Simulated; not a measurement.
# I_F in LiF (Fm-3m), charge −1, part 2 of 2

One charge state (−1) of a substitutional impurity in LiF (Fm-3m), run in a cell of 54 host atoms with 1 F taken out and 1 I put in.

Plane-wave PAW DFT, PBEsol; relaxation and single points of a defect supercell at fixed charge in a uniform background.

So far: The structure; Relaxing the atoms, PBEsol.

**3. Levels and charges at this geometry**

Level of this step: plane-wave PAW DFT, PBEsol; single point of a charged defect supercell on the structure relaxed with PBEsol; PAW set soft_1.

Defect states can disperse in a cell of this size, so the energy is taken again at a 2×2×2 shifted mesh, on the relaxed structure. This run also reports how far each state near the gap is spread, and the spin density at the nuclei.

The sampling is now a 2×2×2 shifted mesh.

Contents of qm1_M1.point/input.yaml:

```yaml
crystal:
  checkpoint: "../qm1_M1.relax.run"
  host: checkpoint
total_charge: -1
basis:
  ecutwfc: 420
  xc_grid: 2
hamiltonian:
  xc: pbesol
  pseudopotentials: { kind: paw, paw: { folder: soft_1 }, xc_functional: pbe }
kpoints:
  mp_grid: { grid: [2, 2, 2], shift: [0.5, 0.5, 0.5] }
magnetization:
  spin_polarized: true
  initial_magnetization: 1
  spin_locking: { lock_magnetization: hard }
scf:
  occupations: { method: fermi_dirac, width: 0.01 }
  max_iter: 60
output:
  forces: true
  eigenvalues: true
  charged_corrections:
    epsilon: 2.09
    static_epsilon: 9.46
    defect_position: [0.5, 0.5, 0.5]
  eigenstates: { localisation: true }
  populations: true
  efg: {}
  band_densities: [{ bands: [v1, v1] }, { bands: [c1, c1] }]
  write_density: true
  write_potential: true
  volumetric_format: npy
checkpoint:
  read: "../qm1_M1.relax.run"
  write: "../qm1_M1.point.run"
  compress: false
  write_wavefunctions: false
  write_every: 100000
```

Launch:

```console
> dft run input.yaml --threads 4 --pin off --max-ram 7536MiB --backend cpu --events-out ev --progress --plain --runs-dir out
```

Numbers of over 12 decimals in the logs are rounded to 6 here.

Output:

```text
[...]
crystal.checkpoint: the structure is that of <dir>, a `relax` run, at its step 6: its result, under pbesol at a charge of -1 e; 54 atoms read, 0 with a starting moment; crystal.structure_sha256 for this input is
I: output.efg is read without spin–orbit coupling, which moves field gradients at and beside such atoms by some per cent and up to a factor of two; PAW files take it under magnetization.noncollinear and magnetization.spin_orbit
[...]
Crystal: 54 atoms, lattice volume = 434.138 Å³
Basis set: ecut = 420 eV, 8441 PW (Γ), exchange–correlation on 120×120×120 points (8 copies of the dense FFT grid, shifted against one another)
Bands: 195, of which v1, the nominal top of the filled ones, is band 141 counted from 1 (140 counted from 0)
Symmetry: 1 space group operations
[...]
k-points: 4 of 8 (time reversal used)
[...]
Stability of the state it starts from, as read at its close in the collinear treatment: not read negative (Ritz values of 1 − χ₀K, real part plus size of imaginary part, from 1.1 to 1.2, by its mixing steps under no symmetry); [...]
Starting moments: Σ|m| = 1 μB on 54 of 54 sites; this step starts from the density that it was given
[...]
iter 1 solved again at ethr=1.23e-6 eV; its pass at ethr=3.10e-3 eV (dr2=3.45e-3 eV) is discarded
[...]
SCF iter   8: F=-33791.670241 eV  HF=-33791.670241 eV  |F-HF|=7.93e-10  |Δ(HF+E_count)|=   1.16e-9  Δρ=3.22e-7 (↑3.15e-7 ↓3.22e-7)  dr2=9.84e-10  dr2_m=1.10e-11  M=1.000 μB ∫|m|=1.020 μB  ethr=1.44e-12  ⟨swp⟩=6.0  Hψ=6299  notcnv=0
SCF 1 converged in 8 iterations: F = -33791.670241 eV  dr2 = 9.84e-10
[...]
SCF converged after 8 iterations
[...]
Magnetization: 1.0000 μB (141.0000 up, 140.0000 down)
Absolute magnetization: 1.0209 μB (∫|ρ↑−ρ↓|, with the PAW one-centre terms)
[...]
Per-site moments (μB) at R_I (Å): [(0.00535395, 0.794413), (0.0043107, 0.817080), (0.00623975, 0.786395), [... 51 left out ...]
Free energy (F): -33791.670241 eV
[...]
Internal energy: -33791.670224 eV  (E = F + TS)
E sigma→0 (E₀):  -33791.670233 eV
Entropy (-TS):   -0.000017 eV (-0.000 meV/atom)
Fermi energy:    11.456544 (↑ 11.729695, ↓ 7.818248) eV
[...]
--- Forces (eV/Å), atoms counted from 1 ---
  atom   1  Li     0.00026022     0.00012195    -0.00028569
  atom   2  F      0.00725178     0.01175902     0.00797317
  [... 13 atoms left out ...]
  atom  16  F      0.00356779     0.01517325    -0.00126379
  [... 11 atoms left out ...]
  atom  28  I      0.00114953     0.00031132     0.00062745
  atom  29  Li     0.00801831     0.00949990     0.00373968
  [... 2 atoms left out ...]
  atom  32  F     -0.00352202     0.01438876     0.00474037
  atom  33  Li     0.00103736     0.00265754    -0.00119500
  [... 1 atom left out ...]
  atom  35  Li    -0.00395856    -0.00748371     0.00009724
  [... 8 atoms left out ...]
  atom  44  F      0.01521694     0.00065910     0.00835894
  atom  45  Li     0.00303789     0.00768939    -0.00071925
  [... 1 atom left out ...]
  atom  47  Li    -0.00136273    -0.00305805     0.00089032
  [... 3 atoms left out ...]
  atom  51  Li    -0.00820259    -0.00912211    -0.00293579
  [... 3 atoms left out ...]
  max |Σ_I F_I| component: 8.20e-8 eV/Å
--- PAW observables at the nuclei: V_zz in 10²¹ V/m², potentials from the cell's mean, atoms counted from 1 ---
  [... 30 lines on atoms farther from the defect left out ...]
  atom  16  F  V_zz =    -2.705303   η = 0.4714   by run symmetry: allowed
            electrostatic potential = -735.776089 V   contact ρ = 3115.707314 e/Å³   contact ρ_s (e/Å³): all electrons +0.634754, valence +0.655090
  [... 22 lines on atoms farther from the defect left out ...]
  atom  28  I  V_zz =    +0.428919   η = 0.3733   by run symmetry: allowed
[...]
atom  29  Li V_zz =    -0.107615   η = 0.3560   by run symmetry: allowed
[...]
atom  32  F  V_zz =    -2.713161   η = 0.4479   by run symmetry: allowed
[...]
atom  33  Li V_zz =    -0.105002   η = 0.3172   by run symmetry: allowed
[...]
atom  35  Li V_zz =    -0.105901   η = 0.2877   by run symmetry: allowed
[...]
atom  44  F  V_zz =    -2.698250   η = 0.4808   by run symmetry: allowed
[...]
atom  45  Li V_zz =    -0.106478   η = 0.3024   by run symmetry: allowed
[...]
atom  47  Li V_zz =    -0.104416   η = 0.3106   by run symmetry: allowed
[...]
atom  51  Li V_zz =    -0.107484   η = 0.3474   by run symmetry: allowed
[...]
--- Charged-cell corrections in eV (Makov–Payne, q = -1.000 e, ε = 2.090 of the electrons, 9.460 with the ions) ---
[...]
E_corr1          = +1.314032  (monopole, q²α_M/2εL)
  F Makov-Payne    = n/a  (the rows are of the electrons' constant alone; dft place-levels tells what screens the charge)
[...]
--- Band table (eV; the first three rows and the last of 8) ---
[...]
[... further k-points left out ...]
--- Löwdin populations: 54 sites ---
  site symbol       q [e]    m [muB]
     0     Li      2.2582     0.0395
     1      F      7.7277     0.0093
  [... 13 atoms left out ...]
    15      F      7.7317     0.0073
  [... 11 atoms left out ...]
    27      I     17.4451     0.0227
    28     Li      2.2687     0.0179
  [... 2 atoms left out ...]
    31      F      7.7318     0.0073
    32     Li      2.2689     0.0180
  [... 1 atom left out ...]
    34     Li      2.2686     0.0177
  [... 8 atoms left out ...]
    43      F      7.7319     0.0074
    44     Li      2.2687     0.0178
  [... 1 atom left out ...]
    46     Li      2.2688     0.0178
  [... 3 atoms left out ...]
    50     Li      2.2686     0.0179
  [... 3 atoms left out ...]
  spilling = 0.006154 (of n_electrons = 281.000000)
--- Band densities, each state counted as filled ---
  window                                       electrons  max residual (eV)  cut levels
  bands: [v1, v1]                    1.000000 + 1.000000             1.6e-4           0
  bands: [c1, c1]                    1.000000 + 1.000000             4.8e-4           0
```

Elapsed: 80 s, on 4 threads of Arm Neoverse V1, shared host; peak memory 2 GiB.

Under PBEsol at a 2×2×2 shifted mesh the largest force component on this structure is 0.02 eV/Å.

States next to the filling edge at the first k-point, on the run's own zero (eigenstates.tsv). The participation number counts the atoms that a state is spread over, of 54; bands count from 0.

```csv
spin,band,energy (eV),occupation,participation,largest share on,share
down,134,1.646,1.00,15.5,F22,0.12
down,135,1.673,1.00,11.6,F54,0.15
down,136,1.692,1.00,13.9,F48,0.11
down,137,4.211,1.00,3.7,I28,0.50
down,138,4.355,1.00,3.8,I28,0.49
down,139,4.363,1.00,3.8,I28,0.49
down,140,11.270,0.00,52.5,F6,0.02
down,141,11.905,0.00,37.4,I28,0.07
down,142,12.099,0.00,31.5,I28,0.07
down,143,12.154,0.00,34.1,I28,0.07
down,144,12.256,0.00,47.5,Li31,0.03
up,135,1.661,1.00,11.5,F54,0.15
up,136,1.681,1.00,13.8,F48,0.11
up,137,4.203,1.00,3.7,I28,0.50
up,138,4.348,1.00,3.8,I28,0.49
up,139,4.356,1.00,3.8,I28,0.49
up,140,11.124,1.00,52.2,F6,0.02
up,141,11.809,0.00,38.1,I28,0.06
up,142,12.007,0.00,32.3,I28,0.07
up,143,12.066,0.00,35.0,I28,0.07
up,144,12.114,0.00,47.6,Li31,0.03
up,145,12.493,0.00,38.9,F6,0.05
```

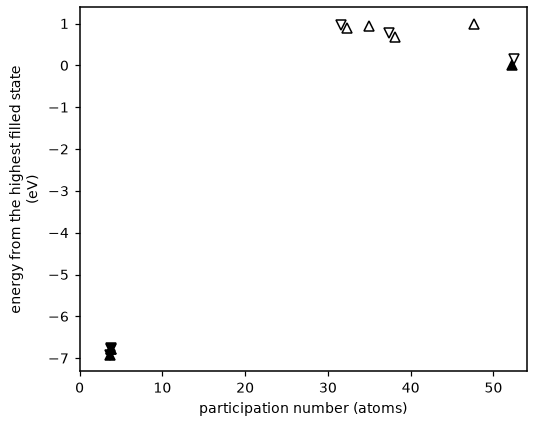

States next to the filling edge at the first k-point: energy against spread. Filled marks are occupied, open marks empty; triangles up and down are the spins.

Löwdin populations of the atoms near the centre, and their excess over far atoms of the same element, which can also hold differences between inequivalent host sites (the log counts sites from 0):

```csv
atom,distance from the centre (Å),electrons,excess
I28,0.00,17.445,-
Li33,2.35,2.269,0.018
Li51,2.35,2.269,0.017
Li35,2.36,2.269,0.017
Li45,2.36,2.269,0.017
Li29,2.36,2.269,0.017
Li47,2.36,2.269,0.017
F16,2.95,7.732,0.003
```

The atoms' spheres hold 0.25 of the 1 μB, none over 0.01 μB.

Isotropic hyperfine couplings from the contact spin densities (Fermi contact term with core polarisation, no dipolar part), the largest:

```csv
atom,isotope,distance from the centre (Å),contact spin density (e/Å³),A (MHz)
F50,19F,4.08,1.26,783.2
F6,19F,4.08,1.26,782.8
F38,19F,4.08,1.25,779.6
F14,19F,4.08,1.25,779.0
F18,19F,4.08,1.25,777.1
F42,19F,4.09,1.24,776.1
F2,19F,4.90,0.991,618.1
F54,19F,4.90,0.988,615.7
F52,19F,4.90,0.941,586.7
F4,19F,4.90,0.938,585.0
```

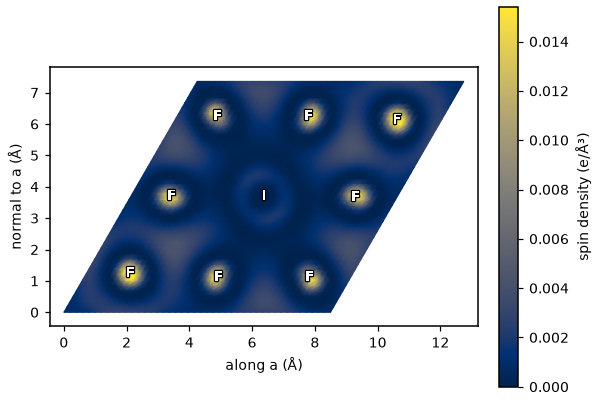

Spin density in the ac plane at fractional y = 0.500, through the centre, with atoms of F and I within 0.45 Å of it.

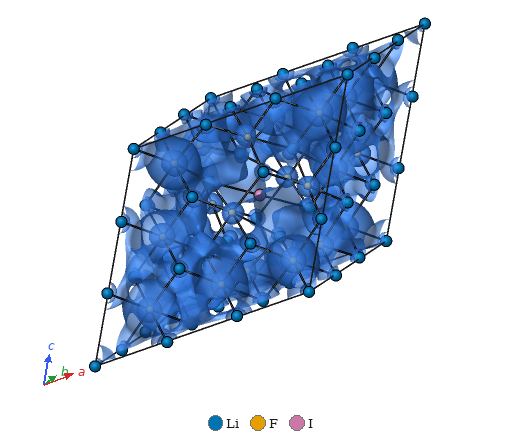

Surface of spin density = 0.0025 e/Å³, which holds about 70 % of the integral of its size. Bonds to atoms that aren't drawn are left out.

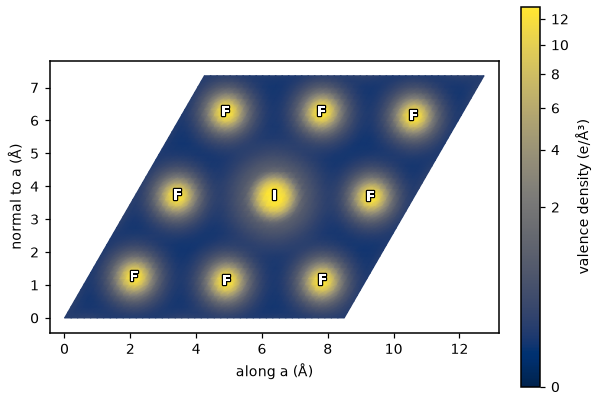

Valence density in the ac plane at fractional y = 0.500, through the centre, with atoms of F and I within 0.45 Å of it. It is the smooth field of the valence electrons, not physical close to the nuclei. The colour scale is stretched toward low values.

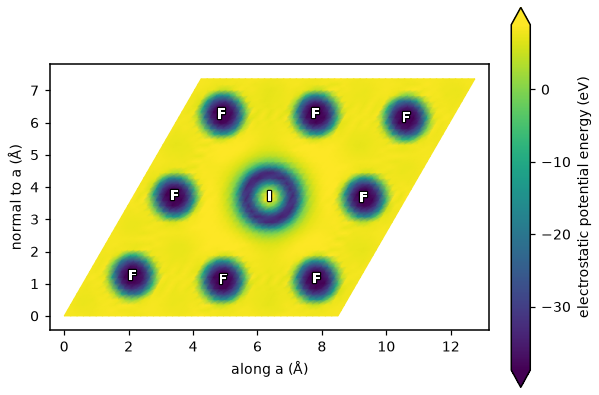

Electrostatic potential energy in the ac plane at fractional y = 0.500, through the centre, with atoms of F and I within 0.45 Å of it. With pseudopotentials it is smooth inside the atoms' cores, unlike the true potential.

From the caveats of place-levels on the PBEsol run of this state at a 2×2×2 shifted mesh, each cut to its opening words:

- charge −1 (1 μB): it parts from the run at its places by a charge that spreads by about 2.3 Å along one vector (1.2 Å or more is wide), by its potential at epsilon 2.09, taken [...]
- charge −1 (1 μB): a band-filling correction moves a carrier to the host's band edge, which changes its energy by -0.786 eV
- charge −1 (1 μB): its alignment with the host at atomic sites is doubtful: the cell is too small to show whether the defect's potential has decayed: take a larger one
- charge −1 (1 μB): its moments are held at its close (magnetization.spin_locking), by a field of 0.187 eV a Bohr magneton, and its energy and levels are of the state that this [...]

**4. What came out**

| Property | Result |
| --- | --- |
| charge | −1 |
| total moment | 1.00 μB, locked in the input |
| energy gained in the first finished relaxation of this state as set up | 5.25 eV, from the randomly displaced start |
| largest displacement from the ideal sites | 0.39 Å |
| neighbours of I28 | Li 2.36, Li 2.36, Li 2.36, Li 2.36, Li 2.36, Li 2.36 Å |
| move of I28 off its site | 0.00 Å |
| states at the filling edge | highest filled above lowest empty |

**Reading.** At charge −1 the cell relaxes by 5.25 eV from its start (a figure that depends in part on that start) in its first finished relaxation; after the last one (PBEsol) atoms stand up to 0.39 Å from the ideal sites. place-levels (PBEsol) holds charge −1 at 1 μB, and puts (0/−1) at 9.13 eV (with band filling) above the valence top, with a gap of 9.06 eV. The energy fell by 5.255 eV from the randomly displaced start; against the sites as typed, Li29 ends farthest off, by 0.39 Å. Against a neutral run at the same places, place-levels reads the difference in charge as wide (2.26 Å where it is widest against the cell, wide from 1.20 Å); the carrier so read can be that of either run. Under PBEsol at a 2×2×2 shifted mesh, the highest filled level lies above the lowest empty one, over k-points or spin channels, under a smearing of 0.01 eV. Under PBEsol at a 2×2×2 shifted mesh, the place-levels run that reads this state adds a band-filling term of -0.79 eV, which it does where it finds carriers beyond a band edge of the host. Under PBEsol the spin or a carrier reads as spread out; as far as it is, those hyperfine couplings shrink as the cell grows and aren't those of a centre alone. Limits: the images are only 8.5 Å apart; PBEsol makes the gap too small and tends to spread out bound carriers; spin–orbit coupling, which can matter with heavy atoms, is left out.

[Logs are printed without paths, hosts, clocks, repeated set-up lines and the standing remarks that a program may print on its own settings, such as how far it seeks lower states.]

[Hosts, paths, dates, database ids (printed as entryN), source tags and the programs' standing remarks are cut or masked in the printed files.]

[A defect's name tells the site on which it was built; relaxed atoms can leave that site.]

[For some hosts the program warned that the k-mesh of the response run may be too coarse for force constants and the static dielectric constant; such warnings are not shown here.]
